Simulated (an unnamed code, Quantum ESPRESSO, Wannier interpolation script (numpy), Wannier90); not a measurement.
# CrB2: anomalous Hall and Nernst conductivities from Wannier functions, part 3 of 3

Aim: the intrinsic anomalous Hall and Nernst conductivities of CrB2, and how far they are converged.

Quantum ESPRESSO and Wannier90; PBE, plane waves, spinors with spin–orbit coupling; Wannier interpolation.

So far. Step 2 (The state with spin–orbit coupling): The run ends ferromagnetic, in the typed pattern.

## Step 9: Sums over the zone

Level of this step: Wannier interpolation of PBE plane-wave DFT on spinors with spin-orbit coupling, PseudoDojo norm-conserving fully relativistic potentials; rigid bands, intrinsic parts; majority spin along the axis (Wannier interpolation script (numpy)).

The Berry curvature peaks sharply where spin–orbit coupling splits states near the Fermi energy, so the sum is repeated on finer meshes, and a temperature smooths the occupation step.

A script takes Wannier90's subspace and gauge as they are, with no iterations of its own, and reads the exact spin matrices. Pairs of states closer than 0.02 eV are damped in the spin and orbital sums (the key broadening serves the optics alone). Meshes are rounded to multiples of the Wannier mesh, and the results are averaged over the point group, which imposes its zeros and equalities. The key l_leaves_out drops the listed p shells from the orbital operator. Vectors are given as (σ_yz, σ_zx, σ_xy). The axis is that of the majority spin, which the programs print as a positive magnetization (up less down electrons); the magnetic moment of electrons points against their spin, so papers that count along it give the other sign.

File berry.in:

```
seed = w
model = wannier90
reduce_mesh = true
fermi_energy = 16.55368
temperature = 100
threads = 4
electrons = 12
moments = 0.000 -0.000 1.595  -0.000 0.000 -0.026  0.000 0.000 -0.026
meshes = 28 28 28  60 60 60  92 92 92
outer_window = 1.62 63.87
frozen_window = 1.62 18.55
l_leaves_out = 2  # p shells of the metals
broadening = 0.2
plane = -0.5 -0.5 -0.0  1 0 0  0 1 0
plane_points = 61
node_window = 0.2
node_mesh = 14
```

On the command line:

```
> python berry.py berry.in
```

What it wrote:

```text
Wannier interpolation of Berry-phase quantities

 bands 70, functions 34, k-points 64 (4 4 4), neighbours 8
 states in the outer window: 57 to 69; frozen: 13 to 18
 subspace: Omega_I = 17.1791 A^2 [...]; least singular value of the projections 2.49e-01; [...]; share on the trial orbitals 0.9939
 total spread 22.2354 A^2
   n      centre (A)                     spread (A^2)
   1   -0.1484    0.5356   -0.0007     0.8053
   2   -0.6436    0.0881    0.0000     0.8559
   3   -0.0005    0.0007    0.6567     0.8652
   4   -0.0007   -0.0007    0.6973     0.9023
   5    0.4637    0.3062    0.0006     0.8053
   6    0.6590   -0.0480    0.0039     0.8607
[...]
sums are averaged over 24 operations of the point group (12 with time reversal)
 Fermi level of the model for 12 electrons at 100 K: 16.5287 eV (-25 meV from the typed one)
 model ready after 6 s

 anomalous Hall conductivity at the Fermi level (S/cm)
   mesh            T = 0: yz          zx          xy    |  T: yz          zx          xy       seconds   points summed
   28   28   28          0.0         0.0      -258.1  |         0.0         0.0      -290.9      12.3     21952
   60   60   60          0.0         0.0      -306.7  |         0.0         0.0      -334.0       7.7     13824
   92   92   92          0.0         0.0      -320.7  |         0.0         0.0      -287.7      23.6     43008
 mesh 28 28 28: spin Hall z:xy x:yz y:zx      90.9       1.2    -142.0; orbital    2087.6    2111.4    2591.7; Nernst   0.000   0.000  -0.055
 mesh 60 60 60: spin Hall z:xy x:yz y:zx     146.8      24.0     229.8; orbital    2058.3    2136.8    2567.9; Nernst   0.000   0.000   0.012
 mesh 92 92 92: spin Hall z:xy x:yz y:zx     140.9      24.5     177.3; orbital    2035.4    2134.2    2609.6; Nernst   0.000   0.000   0.699
 largest part removed by the averaging on the shifted mesh 28 28 28 (noise of model and mesh): ahc 6, shc 123, ohc 131

 at the Fermi level, T = 100 K: states below 12.000, density of states 2.104 /eV a cell
 anomalous Nernst conductivity yz zx xy (A/(m K)):     0.000     0.000     0.699
 plasma energies xx yy zz (eV):    4.905    4.905    5.739
 spin moment of the model (muB):    0.000    0.000    1.630
 orbital moment about the atoms (muB):   0.0000   0.0000  -0.0266
 spin Hall conductivity ((hbar/e) S/cm); rows current, columns field
   x         0.0        0.0        0.0
             0.0        0.0       24.5
             0.0     -177.3        0.0
   y         0.0        0.0      -24.5
             0.0        0.0        0.0
           177.3        0.0        0.0
   z         0.0      140.9        0.0
          -140.9        0.0        0.0
             0.0        0.0        0.0
 orbital (atom-centred) Hall conductivity ((hbar/e) S/cm); rows current, columns field
   x         0.0        0.0        0.0
             0.0        0.0     2134.2
             0.0    -2609.6        0.0
   y         0.0        0.0    -2134.2
             0.0        0.0        0.0
          2609.6        0.0        0.0
   z         0.0     2035.4        0.0
         -2035.4        0.0        0.0
             0.0        0.0        0.0
[...]
curvature map on 61 x 61 points: largest |Omega| x y z (A^2)       34.0       35.0     4275.6

 touching points of neighbouring bands within 0.2 eV: 40 found (10 s; the search isn't exhaustive)
    k (fractional)              lower band  E-EF (eV)  Chern number
  -0.0001  -0.0006  -0.3506       14       0.101 line or unresolved
   0.2425  -0.1701   0.1035       12       0.152 line or unresolved
  -0.0016   0.0019   0.3506       14       0.102 line or unresolved
   0.1598   0.0717  -0.1024       12       0.176 line or unresolved
  -0.4133   0.2945  -0.1250       12       0.061       +1
  -0.4654  -0.2427   0.0002       13       0.008 line or unresolved
  -0.2438  -0.4661  -0.0005       13       0.010 line or unresolved
   0.1177   0.2930  -0.1251       12       0.054 line or unresolved
   0.2243   0.3900   0.0006       13      -0.151 line or unresolved
  -0.2913   0.4058   0.1227       12       0.055 line or unresolved
   0.2940   0.1152  -0.1221       12       0.061 line or unresolved
   0.2966   0.2417   0.0004       13      -0.003 line or unresolved
   0.1657   0.0712   0.1023       12       0.172 line or unresolved
  -0.5000   0.4999   0.1513       11      -0.154       -1
  -0.4159   0.1196   0.1241       12       0.059       -1
   0.3327  -0.3307   0.0544       12      -0.007 line or unresolved
  -0.3384  -0.2314  -0.0003       13      -0.087 line or unresolved
  -0.0722  -0.1602   0.1038       12       0.164 line or unresolved
   0.3563   0.4156   0.0001       13      -0.126 line or unresolved
   0.4222  -0.1203  -0.1247       12       0.076       +1
   0.4009   0.2258   0.0003       13      -0.147 line or unresolved
  -0.0001  -0.3215  -0.0445       12      -0.010 line or unresolved
  -0.2474  -0.4705  -0.0004       13       0.021 line or unresolved
  -0.1464  -0.0760  -0.1006       12       0.188 line or unresolved
  -0.2562  -0.2676  -0.0001       13       0.034 line or unresolved
   0.0727  -0.2318   0.1049       12       0.155 line or unresolved
   0.3824   0.2254   0.0005       13      -0.154 line or unresolved
   0.4193  -0.4210  -0.1266       12       0.019 line or unresolved
   0.1070  -0.2108   0.1014       12       0.164 line or unresolved
  -0.4999  -0.0001  -0.1640       12      -0.042       -1
  -0.2350  -0.2363  -0.1446       12       0.076       -1
   0.3222   0.2348   0.0006       13      -0.054 line or unresolved
  -0.2323  -0.3289  -0.0005       13      -0.066 line or unresolved
   0.4207  -0.1188   0.1242       12       0.078       -1
  -0.1141   0.4036  -0.1223       12       0.055       +1
  -0.2346   0.4690   0.1449       12       0.068       +1
  -0.2350  -0.2362   0.1448       12       0.077       +1
  -0.2912  -0.2436  -0.0002       13       0.007 line or unresolved
   0.2353  -0.4706   0.1448       12       0.076       +1
  -0.4693   0.2334   0.1449       12       0.067 line or unresolved

 done after 64 s
```

It took 64 s on 4 threads of Arm Neoverse V2, shared host; peak memory 0.34 GiB; 3.5 min of CPU time.

Counting electrons on the dense mesh moves the Fermi energy by -25 meV from the typed one; the mesh and smearing of the self-consistent run and the miss of the model all enter. All sums of the script use the moved value.

The model follows the run's bands within 1.5 eV of the Fermi energy to 38 meV r.m.s. and 223 meV at worst, inside the 50 and 400 meV that were set as limits.

On the meshes from coarse to fine the Hall conductivity along the spin axis at 100 K reads -291, -334 and -288 S/cm. The last step changes it by about 16 %, so the sum is not converged.

On the meshes from coarse to fine the spin Hall component z:xy at 100 K reads 91, 147 and 141 (hbar/e) S/cm. The last step changes it by about 4 %.

T = 100 K, mesh [92, 92, 92]. Table of anomalous Hall conductivity, xy by shift of the Fermi energy, zero at the neutral filling:

```tsv
shift of the Fermi energy (eV)	anomalous Hall conductivity, xy (S/cm)
-1.4	251
-1.2	-72.1
-1.0	-33.4
-0.8	-42.4
-0.6	-393
-0.4	-50.5
-0.2	118
0.0	-288
0.2	136
0.4	92.9
0.6	87.1
0.8	-310
1.0	-450
1.2	-735
1.4	-412
```

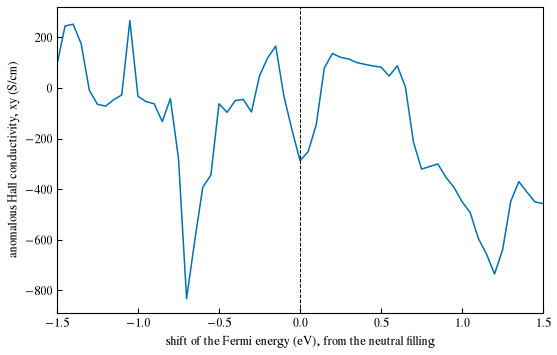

Anomalous Hall conductivity, xy, plotted against shift of the Fermi energy.

T = 100 K, mesh [92, 92, 92]. The spin Hall conductivity, z:xy by shift of the Fermi energy, zero at the neutral filling:

```tsv
shift of the Fermi energy (eV)	spin Hall conductivity, z:xy ((hbar/e) S/cm)
-1.4	-61.9
-1.2	-48.1
-1.0	-67.5
-0.8	-330
-0.6	-755
-0.4	-136
-0.2	-136
0.0	141
0.2	-53.2
0.4	-39.2
0.6	-84.4
0.8	53.6
1.0	121
1.2	267
1.4	117
```

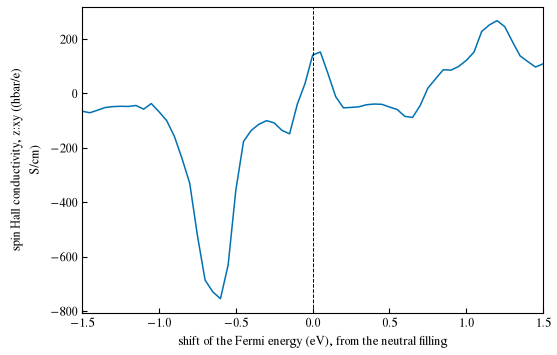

Spin Hall conductivity, z:xy against shift of the Fermi energy.

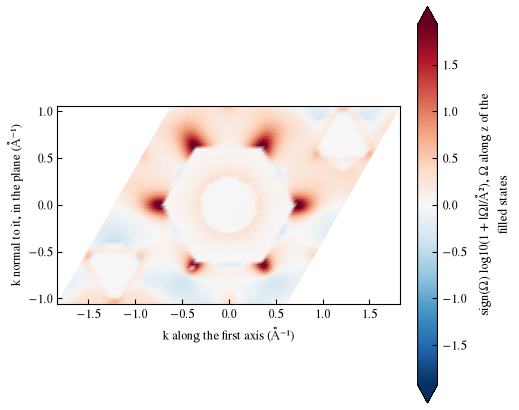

Sign(Ω) log10(1 + |Ω|/Å²), Ω along z of the filled states over k along [1.0, 0.0, 0.0] and k along [0.0, 1.0, 0.0].

Touching points found near the Fermi energy:

```tsv
k1	k2	k3	lower band of the model	E - EF (eV)	Chern number (0: line or unresolved)
-1.00e-4	-6.00e-4	-0.3506	14	0.101	0
0.2425	-0.1701	0.1035	12	0.152	0
-0.0016	0.0019	0.3506	14	0.102	0
0.1598	0.0717	-0.1024	12	0.176	0
-0.4133	0.2945	-0.125	12	0.061	1
-0.4654	-0.2427	2.00e-4	13	0.008	0
-0.2438	-0.4661	-5.00e-4	13	0.01	0
0.1177	0.293	-0.1251	12	0.054	0
0.2243	0.39	6.00e-4	13	-0.151	0
-0.2913	0.4058	0.1227	12	0.055	0
0.294	0.1152	-0.1221	12	0.061	0
0.2966	0.2417	4.00e-4	13	-0.003	0
0.1657	0.0712	0.1023	12	0.172	0
-0.5	0.4999	0.1513	11	-0.154	-1
-0.4159	0.1196	0.1241	12	0.059	-1
0.3327	-0.3307	0.0544	12	-0.007	0
-0.3384	-0.2314	-3.00e-4	13	-0.087	0
-0.0722	-0.1602	0.1038	12	0.164	0
0.3563	0.4156	1.00e-4	13	-0.126	0
0.4222	-0.1203	-0.1247	12	0.076	1
0.4009	0.2258	3.00e-4	13	-0.147	0
-1.00e-4	-0.3215	-0.0445	12	-0.01	0
-0.2474	-0.4705	-4.00e-4	13	0.021	0
-0.1464	-0.076	-0.1006	12	0.188	0
-0.2562	-0.2676	-1.00e-4	13	0.034	0
0.0727	-0.2318	0.1049	12	0.155	0
0.3824	0.2254	5.00e-4	13	-0.154	0
0.4193	-0.421	-0.1266	12	0.019	0
0.107	-0.2108	0.1014	12	0.164	0
-0.4999	-1.00e-4	-0.164	12	-0.042	-1
-0.235	-0.2363	-0.1446	12	0.076	-1
0.3222	0.2348	6.00e-4	13	-0.054	0
-0.2323	-0.3289	-5.00e-4	13	-0.066	0
0.4207	-0.1188	0.1242	12	0.078	-1
-0.1141	0.4036	-0.1223	12	0.055	1
-0.2346	0.469	0.1449	12	0.068	1
-0.235	-0.2362	0.1448	12	0.077	1
-0.2912	-0.2436	-2.00e-4	13	0.007	0
0.2353	-0.4706	0.1448	12	0.076	1
-0.4693	0.2334	0.1449	12	0.067	0
```

## Step 10: Spin Hall conductivity by postw90

postw90 gives one component by its own formula, as a check of size and sign.

File w.win:

```
(the same file with)
berry = true
berry_task = shc
shc_method = qiao
berry_kmesh = 20 20 20
shc_alpha = 1
shc_beta = 2
shc_gamma = 3
kubo_adpt_smr = false
kubo_smr_fixed_en_width = 0.05
fermi_energy_min = 15.5537
fermi_energy_max = 17.5537
fermi_energy_step = 0.1
```

On the command line:

```
> OMP_NUM_THREADS=1 mpirun -n 4 postw90.x w > shc.out
```

What it wrote:

```text
[excerpt: banners, tables of k-points and intermediate centres left out]
                                    SYSTEM
                                    ------
                              Lattice Vectors (Ang)
                    a_1     2.970000   0.000000   0.000000
                    a_2    -1.485000   2.572095   0.000000
                    a_3     0.000000   0.000000   3.070000
                   Unit Cell Volume:      23.45211  (Ang^3)
                        Reciprocal-Space Vectors (Ang^-1)
                    b_1     2.115551   1.221414  -0.000000
                    b_2     0.000000   2.442827   0.000000
                    b_3     0.000000  -0.000000   2.046640
 *----------------------------------------------------------------------------*
 |   Site       Fractional Coordinate          Cartesian Coordinate (Ang)     |
 +----------------------------------------------------------------------------+
 | cr   1   0.00000   0.00000   0.00000   |    0.00000   0.00000   0.00000    |
 | b    1   0.33333   0.66667   0.50000   |   -0.00000   1.71473   1.53500    |
 | b    2   0.66667   0.33333   0.50000   |    1.48500   0.85737   1.53500    |
 *----------------------------------------------------------------------------*
 *-------------------------------- POSTW90 -----------------------------------*
 |  Number of Wannier Functions               :                34             |
 |  Number of electrons per state             :                 1             |
 |  Scissor shift applied to conduction bands :             0.000             |
 |  Number of valence bands                   :       not defined             |
 |  Fermi energy     :      21 steps from   15.554 to   17.554 eV             |
 |  Output verbosity (1=low, 5=high)          :                 1             |
[... cut ...]
 +----------------------------------------------------------------------------+
 | Completeness relation is fully satisfied [Eq. (B1), PRB 56, 12847 (1997)]  |
 +----------------------------------------------------------------------------+
 |                  b_k Vectors (Ang^-1) and Weights (Ang^2)                  |
 |                  ----------------------------------------                  |
 |            No.         b_k(x)      b_k(y)      b_k(z)        w_b           |
 |            ---        --------------------------------     --------        |
 +----------------------------------------------------------------------------+
 |                           b_k Directions (Ang^-1)                          |
 |                           -----------------------                          |
 |            No.           x           y           z                         |
 |            ---        --------------------------------                     |
 +----------------------------------------------------------------------------+
 Reading restart information from file w.chk :
 written on   at 22:49:56 ... done
 Reading overlaps from w.mmn in get_AA_R
 Reading spin matrices from w.spn in get_SS_R : Created
 Reading spin matrices from w.spn in get_SHC_R : Created
 Reading overlaps from w.mmn in get_SHC_R
 Properties calculated in module  b e r r y
   * Spin Hall Conductivity
     Qiao's SHC (Phys.Rev.B 98.214402)
     Fermi energy scan
 Calculation started
   k-points       wall      diff
 Interpolation grid: 20 20 20
 Using fixed smearing
       fixed smearing width    0.050 eV
 Output data files related to Spin Hall conductivity:
   * w-shc-fermiscan.dat
 All done: postw90 exiting
```

T = 0 K, mesh [20, 20, 20]. Spin Hall conductivity, z:xy against shift of the Fermi energy, zero at the Fermi energy typed for the model:

```tsv
shift of the Fermi energy (eV)	spin Hall conductivity, z:xy ((hbar/e) S/cm)
-1.000	25.3
-0.900	-127
-0.800	-286
-0.700	-413
-0.600	-421
-0.500	-232
-0.400	-180
-0.300	-173
-0.200	-148
-0.100	266
0.000	47.9
0.100	-64.7
0.200	-11
0.300	-34.8
0.400	-100
0.500	-49.2
0.600	-276
0.700	-279
0.800	71.3
0.900	54.2
1.000	43.3
```

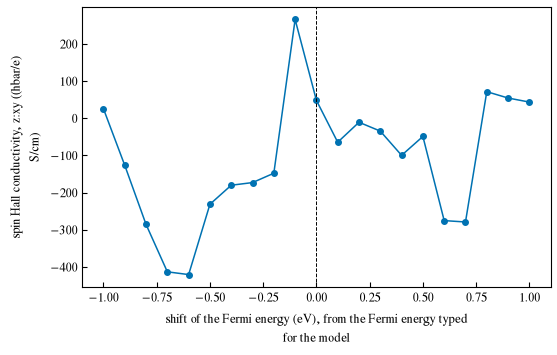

Spin Hall conductivity, z:xy against shift of the Fermi energy.

The scan is centred on the Fermi energy typed for the model. At zero temperature and on this coarse mesh it is a rough check: at zero shift it gives 47.9, and the dense sum at 100 K gave 141 for this component, at a Fermi energy moved by -25 meV. The two also damp close pairs of states differently (0.05 and 0.02 eV), which matters where spin–orbit splittings are that small.

## Step 11: What came out

```
state                                                     : ferromagnetic
anomalous Hall conductivity at 100 K (yz, zx, xy)         : 0, 0, -288 S/cm
anomalous Nernst conductivity at 100 K                    : 0, 0, 0.7 A/(m K), in doubt
spin Hall conductivity z:xy (spin:current,field) at 100 K : 141 (hbar/e) S/cm
Wannier functions                                         : 34, miss along the path 38 meV r.m.s. near the Fermi energy
```

What this shows: At 100 K the intrinsic Hall conductivity along the spin axis is -288 S/cm (in doubt, see below). The spin Hall conductivity z:xy is 141 (hbar/e) S/cm (in doubt, see below). Within ±1.0 eV this spin Hall component is largest in size, about -755, with the Fermi energy shifted by -0.60 eV, and it changes sign in that range; away from zero shift the mesh wasn't checked. In doubt: the Hall value (not converged in the mesh), the Nernst value (not converged in the mesh) and the spin Hall value (on the coarsest mesh the averaging over the point group removed a part that isn't small against it). A shift of the Fermi energy by ±0.1 eV moves the largest component between -288 and -31.4 S/cm, so doping, disorder or another functional can change it much. The curvature is concentrated in small spots (up to 4276 Å² on the map), which is why the sums need dense meshes. The search found 11 touching points with a Chern number within 0.2 eV of the Fermi energy; their charges sum to +1, so the list is not whole. In the results only the spin Hall component with the spin along the moments is given; where spin–orbit splittings are small, it also hangs on the damping of close pairs (0.02 eV here). Only the intrinsic part is computed; wherever there are carriers, scattering adds side-jump and skew parts of either sign. The typed magnetic state was kept; it was not shown to be the lowest, and a real sample may order otherwise.

[Logs and program files are shortened in this print: banners, set-up blocks, solver, clock and traceback lines can be left out without a mark of their own.]

[Logs are printed without paths, hosts, clocks, repeated set-up lines and the standing remarks that a program may print on its own settings, such as how far it seeks lower states.]

[Hosts, paths, dates, database ids (printed as entryN), source tags and the programs' standing remarks are cut or masked in the printed files.]

[Where a cell is said to come from a database of computed structures, the database is the Materials Project.]

[Lattice constants of own cells that a recipe calls measured were typed without a cited source.]

[This study's Quantum ESPRESSO runs used version 7.5.]
